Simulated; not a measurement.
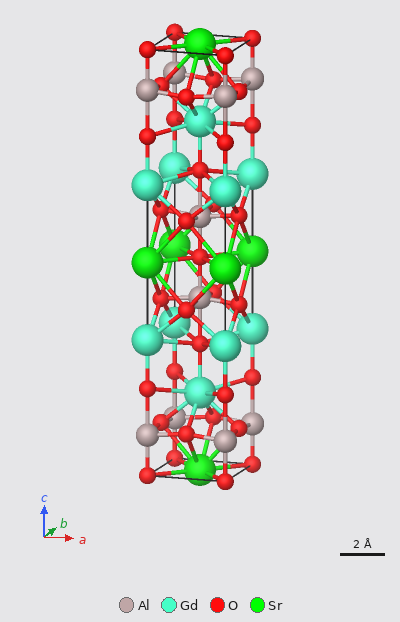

The structure as given in the input (ball-and-stick view of the cell 2 times as large as that of the calculation, set on its symmetry axes, seen slightly off an axis). An atom can appear more than once, as a periodic image.

# Single-point calculation of SrGd2Al2O7 (part 1 of 2)

- system: SrGd2Al2O7 (I4/mmm, 12 atoms in the cell)
- method: DFT PBE, scalar-relativistic, plane waves, PAW, spin-polarised

The structure derives from a Materials Project entry. Figures and captions count atoms from 1; the log counts them from 0 in places.

The input:
```yaml
crystal:
  lattice:
    - [-1.87831451, 1.87831451, 9.96198529]
    - [1.87831451, -1.87831451, 9.96198529]
    - [1.87831451, 1.87831451, -9.96198529]
  atoms:
    - { symbol: Al, position: [0.095119, 0.095119, 0.0] }
    - { symbol: Al, position: [0.904881, 0.904881, 0.0] }
    - { symbol: Gd, position: [0.681734, 0.681734, 0.0], spin: 7.0 }
    - { symbol: Gd, position: [0.318266, 0.318266, 0.0], spin: 7.0 }
    - { symbol: O, position: [0.39554, 0.89554, 0.5] }
    - { symbol: O, position: [0.89554, 0.39554, 0.5] }
    - { symbol: O, position: [0.60446, 0.10446, 0.5] }
    - { symbol: O, position: [0.10446, 0.60446, 0.5] }
    - { symbol: O, position: [0.79616, 0.79616, 0.0] }
    - { symbol: O, position: [0.20384, 0.20384, 0.0] }
    - { symbol: O, position: [0.0, 0.0, 0.0] }
    - { symbol: Sr, position: [0.5, 0.5, 0.0] }
basis:
  ecutwfc: 420
kpoints:
  mp_grid: { grid: [6, 6, 6] }
hamiltonian:
  xc: pbe
scf:
  occupations: { method: gaussian, width: 0.1 }
  lower_state_search: "off"
output:
  forces: true
  stress: true
  eigenvalues: true
  populations: true
  hubbard: { sites: [{ species: Gd, l: f }] }
magnetization:
  spin_polarized: true
```

Hardware: 8 threads of Arm Neoverse V1, 24 GiB of memory available, shared host.

Run as:
```bash
dft run input.yaml --threads 8 --pin off --max-ram 14336MiB --backend cpu --events-out ev --progress --plain --runs-dir out
```

Log:
```
basis.fft_grid_basis auto: the FFT boxes are laid along the combinations [[1, 0, 1], [0, 1, 1], [0, 0, 1]] of the cell's own vectors, 3.757, 3.757 and 10.310 Å long. The dense box has 27×27×72 points. Along the cell's own vectors, as sized, it would have 72×72×72, 7.11 times as many. Of the 16 symmetry operations that the crystal satisfies within crystal.symmetry.tolerance (time reversal apart; of a slab, those that keep its plane) the dense box along the cell's own vectors carries 16, and the one as laid loses 12 of those. basis.fft_grid_basis: typed keeps the cell's own vectors: state it where this run's energies or levels are differenced outside the engine with another run's, or held beside a run that keeps those vectors.
Gd: projections on atomic orbitals take those of the free atom [Kr 4d10] 4f7 5s2 5p6 5d1 6s2, of charge +0.00 (hamiltonian.pseudopotentials.projection_atoms); the dataset's partial waves leave at most 2.5e-4 of an orbital's norm unspanned inside its sphere
Engine: dft, aarch64-unknown-linux-gnu
Pseudopotentials: kind: paw
Pseudopotential: Al, paw, valence charge 3, recommended cutoff 420 eV (normal), Al.paw
Pseudopotential: Gd, paw, valence charge 18, recommended cutoff 420 eV (normal), Gd.paw
Pseudopotential: O, paw, valence charge 6, recommended cutoff 420 eV (normal), O.paw
Pseudopotential: Sr, paw, valence charge 10, recommended cutoff 420 eV (normal), Sr.paw
Functional definition: PBE
  parameter kappa = 0.804
  parameter beta = 0.06672455060314922
  exchange = pbe_x(kappa = kappa, mu = beta*pi^2/3)
  correlation = pbe_c(beta = beta)
Crystal: 12 atoms, lattice volume = 140.586 Å³
Basis set: ecut = 420 eV, 2757 PW (Γ), FFT grids on a1+a3, a2+a3, a3, exchange–correlation on 54×54×144 points (8 copies of the dense FFT grid, shifted against one another)
Bands: 66, of which v1, the nominal top of the filled ones, is band 47 counted from 1 (46 counted from 0)
Symmetry: 16 space group operations
Space group: I4/mmm (ITA 139), of the structure as read, at distance tolerance 5.2e-5 Å
Magnetic group: BNS 139.531 (UNI 1191), of the structure as read, at distance tolerance 5.2e-5 Å
k-points: 30 of 216
Non-local potential: Al, projectors of the file, l = 0: 2, l = 1: 2, l = 2: 1
Non-local potential: Gd, projectors of the file, l = 0: 3, l = 1: 2, l = 2: 2, l = 3: 3
Non-local potential: O, projectors of the file, l = 0: 2, l = 1: 2, l = 2: 1
Non-local potential: Sr, projectors of the file, l = 0: 3, l = 1: 2, l = 2: 2
PAW form: soft (Blöchl's): semilocal exchange-correlation on the pseudo side does not see the compensation charge
PAW one-centre angular grid: Al, 110 points (default); XC on 64 Gauss nodes
PAW one-centre angular grid: Gd, 590 points (default); XC on 64 Gauss nodes
PAW one-centre angular grid: O, 110 points (default); XC on 64 Gauss nodes
PAW one-centre angular grid: Sr, 110 points (default); XC on 64 Gauss nodes
Initial density: superposition of atomic densities (chi_scale 0.1, normalization cell, long waves 6 % of neutral atoms (reshape's long-wave potential 1.06 eV rms, cloud 2.62 Å wide))
Starting moments: Σ|m| = 14 μB on 2 of 12 sites
Initial wavefunctions: pseudopotential atomic-orbital guess
Functional: x = pbe(κ = 0.804, μ = 0.2195149727645171), c = pbe(β = 0.06672455060314922)
SCF iter   1: F=—  HF=-27297.712344 eV  |F-HF|=—  |Δ(HF+E_count)|=         —  Δρ=5.74e-1 (↑2.31e-1 ↓5.74e-1)  dr2=1.51e3  dr2_m=5.05e1  M=1.546 μB ∫|m|=1.659 μB  β_m=0.02  ethr=3.10e-3  ⟨swp⟩=8.3  Hψ=16696  notcnv=0  defer=2
Mixer restart at iter 1: flushing history
preconditioner: auto → Kerker (q_TF=auto, 2.551 Å⁻¹)  [metal: Δε(μ)=0.006 eV  Ē_g=12.403 eV  σ=0.100 eV  W_gap=0.03  n_scr=44 (ndim 8)  ℏωp=29.4 eV  f_vac=0.000  D(μ)=9.70/eV (n_scr^D=98)]
spin=Collinear: Kerker preconditioning applied to the charge; magnetization (m = ρ↑ − ρ↓) channel mixes plain (no charge-response kernel on spin).
SCF iter   2: F=—  HF=-27275.091992 eV  |F-HF|=—  |Δ(HF+E_count)|=    2.26e1  Δρ=1.89e-1 (↑1.89e-1 ↓1.66e-1)  dr2=3.34e2  dr2_m=5.91e0  M=9.053 μB ∫|m|=9.351 μB  β_m=0.06  ethr=3.10e-3  ⟨swp⟩=2.6  Hψ=7718  notcnv=0  defer=707
Mixer restart at iter 2: flushing history
SCF iter   3: F=—  HF=-27273.237778 eV  |F-HF|=—  |Δ(HF+E_count)|=    1.85e0  Δρ=1.95e-1 (↑1.60e-1 ↓1.95e-1)  dr2=7.57e0  dr2_m=3.96e1  M=14.000 μB ∫|m|=14.331 μB  β_m=0.18  ethr=3.10e-3  ⟨swp⟩=3.5  Hψ=8166  notcnv=0  defer=507
Mixer restart at iter 3: flushing history
SCF iter   4: F=—  HF=-27272.653763 eV  |F-HF|=—  |Δ(HF+E_count)|=   5.84e-1  Δρ=1.62e-1 (↑1.33e-1 ↓1.62e-1)  dr2=7.25e0  dr2_m=2.73e1  M=14.000 μB ∫|m|=14.210 μB  β_m=0.30  ethr=3.10e-3  ⟨swp⟩=2.1  Hψ=5138  notcnv=0  defer=490
Mixer restart at iter 4: flushing history
SCF iter   5: F=—  HF=-27271.522312 eV  |F-HF|=—  |Δ(HF+E_count)|=    1.13e0  Δρ=1.17e-1 (↑9.60e-2 ↓1.17e-1)  dr2=6.87e0  dr2_m=1.38e1  M=14.000 μB ∫|m|=14.071 μB  β_m=0.56  ethr=3.10e-3  ⟨swp⟩=2.0  Hψ=6951  notcnv=0  defer=506
Mixer restart at iter 5: flushing history
SCF iter   6: F=—  HF=-27269.852891 eV  |F-HF|=—  |Δ(HF+E_count)|=    1.67e0  Δρ=5.90e-2 (↑4.87e-2 ↓5.90e-2)  dr2=6.21e0  dr2_m=3.13e0  M=14.000 μB ∫|m|=14.010 μB  β_m=1.00  ethr=3.10e-3  ⟨swp⟩=2.1  Hψ=7330  notcnv=0  defer=509
SCF iter   7: F=—  HF=-27270.231529 eV  |F-HF|=—  |Δ(HF+E_count)|=   3.79e-1  Δρ=1.94e-2 (↑1.09e-2 ↓1.94e-2)  dr2=1.86e0  dr2_m=1.17e-1  M=14.000 μB ∫|m|=14.030 μB  β_m=0.30  ethr=3.10e-3  ⟨swp⟩=3.0  Hψ=7258  notcnv=0  defer=536
Mixer restart at iter 7: flushing history
spin-set hold released at iteration 7 (site moments contracting): the magnetisation degrees of freedom join the quasi-Newton model from the next iteration; the mixer history was flushed
SCF iter   8: F=—  HF=-27273.696667 eV  |F-HF|=—  |Δ(HF+E_count)|=    3.47e0  Δρ=1.23e-2 (↑8.71e-3 ↓1.23e-2)  dr2=1.34e0  dr2_m=5.25e-2  M=14.000 μB ∫|m|=14.019 μB  β_m=0.65  ethr=1.98e-3  ⟨swp⟩=2.2  Hψ=6541  notcnv=0  defer=537
SCF iter   9: F=—  HF=-27276.917740 eV  |F-HF|=—  |Δ(HF+E_count)|=    3.22e0  Δρ=8.98e-3 (↑8.98e-3 ↓8.29e-3)  dr2=6.18e-1  dr2_m=4.18e-3  M=14.000 μB ∫|m|=14.051 μB  β_m=0.54  ethr=1.42e-3  ⟨swp⟩=3.1  Hψ=7387  notcnv=0  defer=544
SCF iter  10: F=—  HF=-27276.748965 eV  |F-HF|=—  |Δ(HF+E_count)|=   1.69e-1  Δρ=3.11e-3 (↑2.91e-3 ↓3.11e-3)  dr2=3.29e-1  dr2_m=6.64e-4  M=14.000 μB ∫|m|=14.027 μB  β_m=0.77  ethr=6.57e-4  ⟨swp⟩=2.9  Hψ=7628  notcnv=0  defer=553
SCF iter  11: F=—  HF=-27276.699726 eV  |F-HF|=—  |Δ(HF+E_count)|=   4.92e-2  Δρ=1.47e-3 (↑1.31e-3 ↓1.47e-3)  dr2=1.60e-1  dr2_m=1.77e-4  M=14.000 μB ∫|m|=14.028 μB  β_m=0.88  ethr=3.50e-4  ⟨swp⟩=2.0  Hψ=3961  notcnv=0  defer=553
SCF iter  12: F=—  HF=-27276.676610 eV  |F-HF|=—  |Δ(HF+E_count)|=   2.31e-2  Δρ=1.45e-3 (↑1.17e-3 ↓1.45e-3)  dr2=5.85e-2  dr2_m=8.20e-5  M=14.000 μB ∫|m|=14.026 μB  β_m=0.94  ethr=1.70e-4  ⟨swp⟩=2.0  Hψ=4629  notcnv=0  defer=553
SCF iter  13: F=—  HF=-27276.669329 eV  |F-HF|=—  |Δ(HF+E_count)|=   7.28e-3  Δρ=2.02e-3 (↑2.02e-3 ↓1.97e-3)  dr2=3.10e-2  dr2_m=1.09e-4  M=14.000 μB ∫|m|=14.024 μB  β_m=0.76  ethr=6.22e-5  ⟨swp⟩=2.0  Hψ=6960  notcnv=0  defer=552
SCF iter  14: F=—  HF=-27276.662801 eV  |F-HF|=—  |Δ(HF+E_count)|=   6.53e-3  Δρ=4.36e-4 (↑4.18e-4 ↓4.36e-4)  dr2=3.10e-3  dr2_m=2.59e-5  M=14.000 μB ∫|m|=14.025 μB  β_m=0.88  ethr=3.30e-5  ⟨swp⟩=2.0  Hψ=5824  notcnv=0  defer=552
SCF iter  15: F=—  HF=-27276.662261 eV  |F-HF|=—  |Δ(HF+E_count)|=   5.40e-4  Δρ=2.85e-4 (↑2.85e-4 ↓2.72e-4)  dr2=5.60e-4  dr2_m=3.70e-6  M=14.000 μB ∫|m|=14.027 μB  β_m=0.88  ethr=3.30e-6  ⟨swp⟩=2.0  Hψ=6190  notcnv=0  defer=552
SCF iter  16: F=—  HF=-27276.662117 eV  |F-HF|=—  |Δ(HF+E_count)|=   1.44e-4  Δρ=1.45e-4 (↑1.45e-4 ↓1.43e-4)  dr2=1.48e-4  dr2_m=3.78e-7  M=14.000 μB ∫|m|=14.027 μB  β_m=0.82  ethr=5.96e-7  ⟨swp⟩=2.0  Hψ=5783  notcnv=0  defer=552
SCF iter  17: F=—  HF=-27276.662087 eV  |F-HF|=—  |Δ(HF+E_count)|=   2.92e-5  Δρ=5.73e-5 (↑4.51e-5 ↓5.73e-5)  dr2=1.83e-5  dr2_m=3.51e-7  M=14.000 μB ∫|m|=14.027 μB  β_m=0.91  ethr=1.57e-7  ⟨swp⟩=2.0  Hψ=5613  notcnv=0  defer=552
SCF iter  18: F=—  HF=-27276.662685 eV  |F-HF|=—  |Δ(HF+E_count)|=   5.98e-4  Δρ=2.63e-5 (↑2.56e-5 ↓2.63e-5)  dr2=5.60e-6  dr2_m=1.92e-8  M=14.000 μB ∫|m|=14.026 μB  β_m=0.86  ethr=1.94e-8  ⟨swp⟩=2.0  Hψ=6420  notcnv=0  defer=559
SCF iter  19: F=—  HF=-27276.662685 eV  |F-HF|=—  |Δ(HF+E_count)|=   4.39e-7  Δρ=1.58e-5 (↑1.58e-5 ↓1.28e-5)  dr2=1.95e-6  dr2_m=1.86e-8  M=14.000 μB ∫|m|=14.026 μB  β_m=0.78  ethr=5.96e-9  ⟨swp⟩=2.0  Hψ=6218  notcnv=0  defer=559
SCF iter  20: F=—  HF=-27276.662684 eV  |F-HF|=—  |Δ(HF+E_count)|=   3.82e-7  Δρ=7.29e-6 (↑7.29e-6 ↓6.31e-6)  dr2=4.61e-7  dr2_m=3.69e-9  M=14.000 μB ∫|m|=14.026 μB  β_m=0.85  ethr=2.08e-9  ⟨swp⟩=2.2  Hψ=5902  notcnv=0  defer=559
SCF iter  21: F=-27276.662684 eV  HF=-27276.662684 eV  |F-HF|=5.95e-8  |Δ(HF+E_count)|=   8.75e-9  Δρ=3.39e-6 (↑3.39e-6 ↓3.30e-6)  dr2=9.09e-8  dr2_m=1.68e-10  M=14.000 μB ∫|m|=14.026 μB  ethr=1.06e-10  ⟨swp⟩=12.2  Hψ=23438  notcnv=0
SCF 1 converged in 21 iterations: F = -27276.662684 eV  dr2 = 9.09e-8
  greatest PAW one-centre occupation: 0.999 electrons in one spin orbital (limit 2), on the Gd atom at site 3 (counted from 0), in its partial waves of l = 0
```

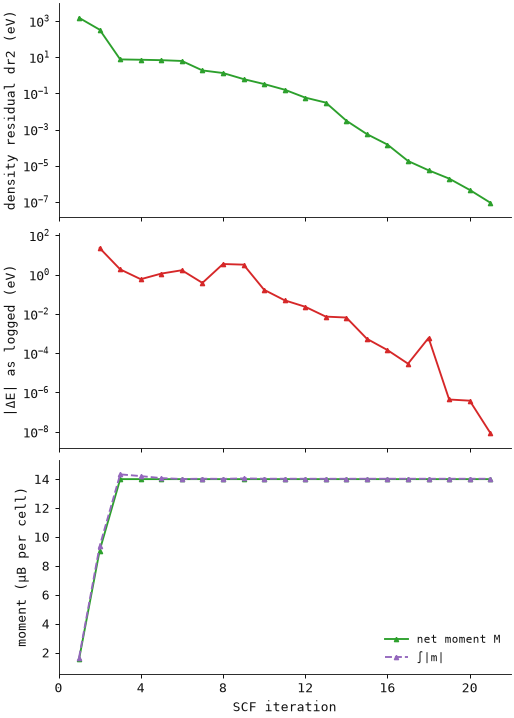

Convergence of the self-consistent field: density residual dr2, size of the energy change and magnetic moment against the SCF iteration. The residual falls at every step. The net moment goes from 1.5 to 14.0 μB per cell.

```
SCF converged after 21 iterations
Magnetization: 14.0000 μB (54.0000 up, 40.0000 down)
Absolute magnetization: 14.0270 μB (∫|ρ↑−ρ↓|, with the PAW one-centre terms)
Spin contamination: 0.0149 ħ² per cell (⟨S²⟩ above its minimum at these occupations)
Per-site moments (μB) at R_I (Å): [(0.00012642900389080885, 0.7785987775176455), (0.00012642900389114853, 0.7785987775176456), (6.794414791286304, 0.9404258562546705), (6.7944147912863055, 0.9404258562546708), (0.0012863978791687399, 0.7785987775176456), (0.001286397879168412, 0.7785987775176456), (0.0012863978791686076, 0.7785987775176455), (0.001286397879168458, 0.7785987775176455), (0.0031234870391473957, 0.8935385272391255), (0.0031234870391478485, 0.8935385272391241), (0.0022494460607650475, 0.7817486150095947), (-7.615901760021296e-6, 1.095739364958222)]
Free energy (F): -27276.662684 eV
Harris-Foulkes:  -27276.662684 eV  (|F-HF|=5.95e-8)
Internal energy: -27276.662684 eV  (E = F + TS)
E sigma→0 (E₀):  -27276.662684 eV
Fermi energy:    12.089644 eV
```
